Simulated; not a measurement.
# Run report: InGaN2, single-point calculation

InGaN2 (I-42d, 8 atoms in the cell), computed with DFT, PBEsol, plane waves, PAW, no spin polarisation.

The structure was made by swapping elements on the sites of another compound; it need not be a known phase.

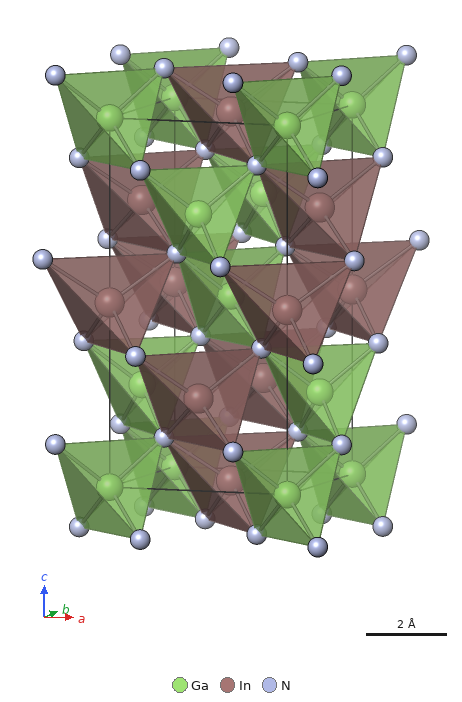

**Figure 1.** The structure (polyhedral view of the cell 2 times as large as that of the calculation, set on its symmetry axes, seen slightly off an axis; polyhedra are completed across the faces of the cell).

**Input file**
```yaml
crystal:
  lattice:
    - [-2.3814414866, 2.3814414866, 4.6804465727]
    - [2.3814414866, -2.3814414866, 4.6804465727]
    - [2.3814414866, 2.3814414866, -4.6804465727]
  atoms:
    - { symbol: Ga, position: [0.75, 0.25, 0.5] }
    - { symbol: Ga, position: [0.0, 0.0, 0.0] }
    - { symbol: In, position: [0.25, 0.75, 0.5] }
    - { symbol: In, position: [0.5, 0.5, 0.0] }
    - { symbol: "N", position: [0.6607521325, 0.125, 0.0357521325] }
    - { symbol: "N", position: [0.0892478675, 0.625, 0.9642478675] }
    - { symbol: "N", position: [0.375, 0.3392478675, 0.4642478675] }
    - { symbol: "N", position: [0.875, 0.9107521325, 0.5357521325] }
basis:
  ecutwfc: 420
  xc_grid: 3
kpoints:
  mp_grid: { grid: [10, 10, 10] }
hamiltonian:
  xc: pbesol
scf:
  occupations: { method: cold, width: 0.05 }
  n_extra_bands: 1
output:
  forces: true
  eigenvalues: true
  stress: true
```

Machine: 2 threads of Intel Xeon (Granite Rapids), 64 GiB of memory available, shared host.

Run as:
```bash
dft run input.yaml --threads 2 --pin off --max-ram 5120MiB --backend cpu --events-out ev --progress --plain --runs-dir out
```

**Output**
```
scf.n_extra_bands = 1 over 36 filled bands (N_el = 72.0): the run solves 37 bands
Engine: dft, x86_64-unknown-linux-gnu
Pseudopotentials: kind: paw
Pseudopotential: Ga, paw, valence charge 13, recommended cutoff 420 eV (normal), Ga.paw
Pseudopotential: In, paw, valence charge 13, recommended cutoff 420 eV (normal), In.paw
Pseudopotential: N, paw, valence charge 5, recommended cutoff 420 eV (normal), N.paw
Functional definition: PBEsol
  exchange = pbesol_x
  correlation = pbesol_c
Crystal: 8 atoms, lattice volume = 106.176 Å³
Basis set: ecut = 420 eV, 2103 PW (Γ), exchange–correlation on 120×120×120 points (27 copies of the dense FFT grid, shifted against one another)
Bands: 37, of which v1, the nominal top of the filled ones, is band 36 counted from 1 (35 counted from 0)
Symmetry: 8 space group operations
Space group: I-42d (ITA 122), of the structure as read, at distance tolerance 4.7e-5 Å
k-points: 102 of 1000 (time reversal used)
Non-local potential: Ga, projectors of the file, l = 0: 2, l = 1: 2, l = 2: 3, l = 3: 1
Non-local potential: In, projectors of the file, l = 0: 2, l = 1: 2, l = 2: 2, l = 3: 2
Non-local potential: N, projectors of the file, l = 0: 2, l = 1: 2, l = 2: 1
PAW form: soft (Blöchl's): semilocal exchange-correlation on the pseudo side does not see the compensation charge
PAW frozen core: Ga, regenerated for the run's functional, and the local potential with it (the file was generated under x = pbe(κ = 0.804, μ = 0.2195149727645171), c = pbe(β = 0.06672455060314922))
PAW frozen core: In, regenerated for the run's functional, and the local potential with it (the file was generated under x = pbe(κ = 0.804, μ = 0.2195149727645171), c = pbe(β = 0.06672455060314922))
PAW frozen core: N, regenerated for the run's functional, and the local potential with it (the file was generated under x = pbe(κ = 0.804, μ = 0.2195149727645171), c = pbe(β = 0.06672455060314922))
PAW one-centre angular grid: Ga, 590 points (default); XC on 64 Gauss nodes
PAW one-centre angular grid: In, 590 points (default); XC on 64 Gauss nodes
PAW one-centre angular grid: N, 110 points (default); XC on 64 Gauss nodes
Initial density: superposition of atomic densities (neutral atoms: chi_scale 0, normalization atom), corrected by the library's trained network
Initial wavefunctions: pseudopotential atomic-orbital guess
Functional: x = pbesol(κ = 0.804, μ = 0.12345679012345678), c = pbesol(β = 0.046)
SCF iter   1: F=—  HF=-20053.281225 eV  |F-HF|=—  |Δ(HF+E_count)|=         —  Δρ=1.37e-2  dr2=2.10e-1  ethr=1.77e-3  ⟨swp⟩=6.0  Hψ=15005  notcnv=0
preconditioner: auto → Resta (q_TF=auto, 2.557 Å⁻¹)  ε∞=6.5  [insulator: Δε(μ)=0.298 eV  Ē_g=12.981 eV  σ=0.050 eV  W_gap=1.00  n_scr=30 (ndim 8)  ℏωp=30.6 eV  f_vac=0.001  D(μ)=-0.00/eV (n_scr^D=0)  ε∞_Penn≈6.5]
SCF iter   2: F=—  HF=-20053.225848 eV  |F-HF|=—  |Δ(HF+E_count)|=   5.54e-2  S|Δr|=   2.17e-6  Δρ=2.50e-3  dr2=5.69e-3  ethr=2.92e-4  ⟨swp⟩=2.0  Hψ=6061  notcnv=0
SCF iter   3: F=—  HF=-20053.224723 eV  |F-HF|=—  |Δ(HF+E_count)|=   1.13e-3  S|Δr|=  8.75e-10  Δρ=1.13e-3  dr2=1.21e-3  ethr=7.90e-6  ⟨swp⟩=2.6  Hψ=7573  notcnv=0
SCF iter   4: F=—  HF=-20053.224587 eV  |F-HF|=—  |Δ(HF+E_count)|=   1.36e-4  S|Δr|=  6.71e-10  Δρ=2.71e-4  dr2=9.03e-5  ethr=1.68e-6  ⟨swp⟩=3.0  Hψ=7678  notcnv=0
SCF iter   5: F=—  HF=-20053.224596 eV  |F-HF|=—  |Δ(HF+E_count)|=   9.12e-6  S|Δr|=    0.00e0  Δρ=1.54e-4  dr2=1.51e-5  ethr=1.25e-7  ⟨swp⟩=2.0  Hψ=7381  notcnv=0
SCF iter   6: F=—  HF=-20053.224589 eV  |F-HF|=—  |Δ(HF+E_count)|=   6.36e-6  S|Δr|=    0.00e0  Δρ=4.84e-5  dr2=1.87e-6  ethr=2.09e-8  ⟨swp⟩=2.0  Hψ=7366  notcnv=0
SCF iter   7: F=-20053.224591 eV  HF=-20053.224591 eV  |F-HF|=3.80e-8  |Δ(HF+E_count)|=   1.16e-6  S|Δr|=    0.00e0  Δρ=7.36e-6  dr2=4.82e-8  ethr=1.39e-10  ⟨swp⟩=3.3  Hψ=18346  notcnv=0
SCF 1 converged in 7 iterations: F = -20053.224591 eV  dr2 = 4.82e-8
  greatest PAW one-centre occupation: 0.995 electrons in one spin orbital (limit 2), on the Ga atom at site 1 (counted from 0), in its partial waves of l = 2
```

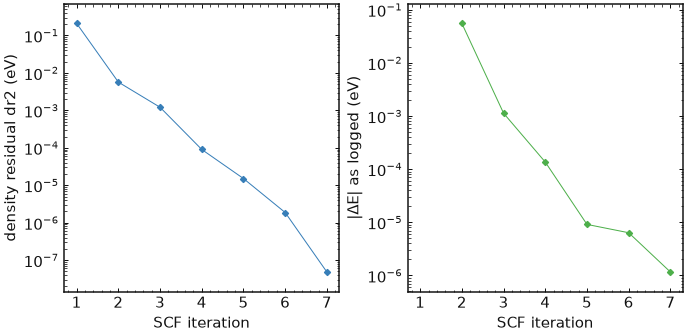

**Figure 2.** Convergence of the self-consistent field: density residual dr2 and size of the energy change against the SCF iteration. The residual falls at every step.

```
SCF converged after 7 iterations
Stability not checked: this state was not tested for a lower state beside it, because cold or Methfessel-Paxton smearing, or corrected tetrahedra, fill the levels in a way that the test cannot read (fill_not_monotonic; see scf.lower_state_search)
Free energy (F): -20053.224591 eV
Harris-Foulkes:  -20053.224591 eV  (|F-HF|=3.80e-8)
Internal energy: -20053.224591 eV  (E = F + TS)
E sigma→0 (E₀):  -20053.224591 eV
Fermi energy:    9.878569 eV
Step filling:    the computed levels leave a gap of 0.4180 eV = 8.4 smearing widths at the electron count; against every level under it full and every level over it empty, smearing changes F+E_penalty+E_count by +4.32e-12 meV and its σ→0 estimate by -4.87e-10 meV
--- Per-component energies (eV) ---
  E_band       = -12.022623
  E_kinetic    = 1239.314193
  E_local      = -6463.646485  (includes V_loc(G=0)·N_el)
  E_nonlocal   = 1783.528033
  E_hartree    = 2786.264125
  E_xc         = -799.040929
  E_vxc        = -616.857569  (∫ρ·V_xc dr)
  E_paw        = -12570.566539  (= ΣΔE_a)
  E_vpaw       = -1526.894194  (= ΣTr[D̂ρ^β])
  E_aug_tail   = 0.000262  (compensation charges beyond the density's cutoff)
  E_ewald      = -6031.387405
  E_core_change = 2.310156  (= ΣΔE_core)
  E_smearing   = 0.000000  (= −TS)
  E_closure    = 0.000000  (closes the sum)
  Σ components = -20053.224591   (vs F -20053.224591, Δ=0.00e0)
--- Forces (eV/Å), atoms counted from 1 ---
  atom   1  Ga     0.00000000     0.00000000     0.00000000
  atom   2  Ga     0.00000000    -0.00000000     0.00000000
  atom   3  In     0.00000000    -0.00000000     0.00000000
  atom   4  In     0.00000000     0.00000000    -0.00000000
  atom   5  N     -0.00000000    -0.00668333     0.00000000
  atom   6  N      0.00000000     0.00668333     0.00000000
  atom   7  N      0.00668333    -0.00000000     0.00000000
  atom   8  N     -0.00668333     0.00000000     0.00000000
  max |Σ_I F_I| component: 3.82e-17 eV/Å
--- Stress (GPa, compression-positive) ---
       -0.025817       0.000000       0.000000
        0.000000      -0.025817      -0.000000
        0.000000      -0.000000       0.001742
  P = ⅓ Tr σ = -0.0166 GPa (-0.166 kbar)
--- Band table (eV; the first three rows and the last of 102) ---
  k-point 0: bands = ["-5.6478", "-5.2246", "-5.1753", "-5.1753", "-3.8174", "-3.8174", "-3.7960", "-3.7224", "-3.6508", "-3.6374", "-3.6273", "-3.6273", "-3.5024", "-3.4520", "-3.4479", "-3.4363", "-3.4363", "-3.4346", "-3.4278", "-3.3634", "-3.3180", "-1.5129", "-1.2610", "-1.2610", "3.4359", "4.3447", "4.9281", "6.0690", "6.0690", "6.2600", "6.4066", "7.2821", "7.2821", "9.5912", "9.5912", "9.6352", "10.0533"]
  k-point 1: bands = ["-5.6094", "-5.2235", "-5.1784", "-5.1699", "-3.8086", "-3.7855", "-3.7759", "-3.7109", "-3.6657", "-3.6602", "-3.6174", "-3.6080", "-3.5013", "-3.4722", "-3.4625", "-3.4554", "-3.4372", "-3.4334", "-3.4318", "-3.3634", "-3.3242", "-1.4675", "-1.3376", "-1.3343", "3.4493", "4.2376", "4.8779", "5.9475", "5.9732", "6.5727", "6.7107", "7.2119", "7.4481", "8.6942", "9.4842", "9.5618", "10.8793"]
  k-point 2: bands = ["-5.5232", "-5.2357", "-5.1775", "-5.1544", "-3.7837", "-3.7573", "-3.6988", "-3.6881", "-3.6783", "-3.6410", "-3.6156", "-3.6003", "-3.5085", "-3.5073", "-3.5023", "-3.4789", "-3.4415", "-3.4269", "-3.4157", "-3.3628", "-3.3356", "-1.5455", "-1.5222", "-1.3523", "3.4040", "3.8847", "4.6928", "5.9401", "6.4018", "6.4892", "7.1846", "7.5478", "7.7515", "7.9319", "9.0376", "9.4665", "11.8418"]
  k-point 101: bands = ["-5.3072", "-5.3072", "-5.1963", "-5.1963", "-3.7168", "-3.7168", "-3.6719", "-3.6719", "-3.6568", "-3.6568", "-3.6067", "-3.6067", "-3.4862", "-3.4862", "-3.4334", "-3.4334", "-3.3870", "-3.3870", "-3.3100", "-3.3100", "-3.0341", "-3.0341", "-1.5875", "-1.5875", "3.9590", "3.9590", "6.1442", "6.1442", "7.0034", "7.0034", "7.3128", "7.3128", "8.1416", "8.1416", "8.4230", "8.4230", "12.8510"]
```

**Summary**

- outcome: converged
- space group (tolerance 0.01 Å): I-42d (122)
- electrons treated: 72
- free energy: −20053.2246 eV
- Fermi energy: 9.879 eV
- gap on the k-point mesh: 0.42 eV
- pressure: −0.02 GPa
- largest force (length of the vector): 0.007 eV/Å
- wall time: 10 s (CPU time 20 s)
- peak memory: 0.66 GiB

**Notes**

Settings chosen away from the usual ones: basis.xc_grid set to 3; scf.occupations.method set to cold (from gaussian); scf.occupations.width set to 0.05 (from 0.02); scf.n_extra_bands set to 1.
